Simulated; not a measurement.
# Magnetic order in a calculation of Fe₂Si

Fe₂Si in the tetragonal space group I4/mmm. Collinear spins, PBEsol. Arrows show the moments; their direction in space is only a way to draw them. Other atoms are drawn small. Thin lines mark a cell that repeats in the calculation.

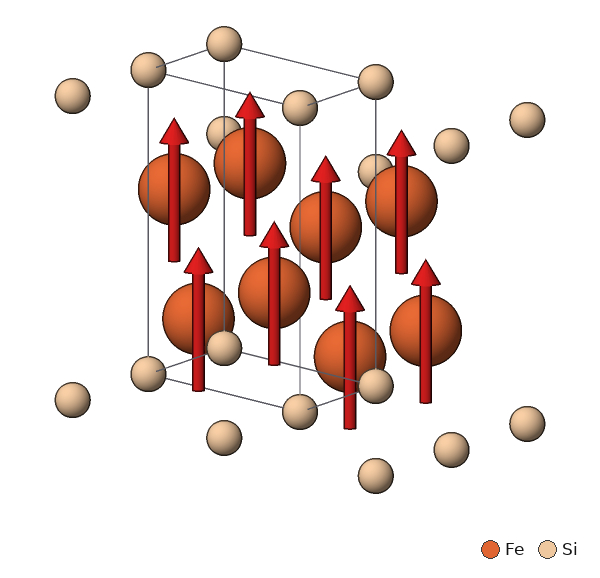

The Fe atoms carry 1.23 μB each, as the program attributes them to the atoms. All Fe moments point the same way: the order is ferromagnetic. One run doesn't tell whether another order has a lower energy.

The run (SCF, PBEsol, spin-polarised, Fe2Si, 3 atoms, k-mesh 20×20×20, cutoff 420 eV) took 36 s on 2 threads of Arm Neoverse V2, shared host.
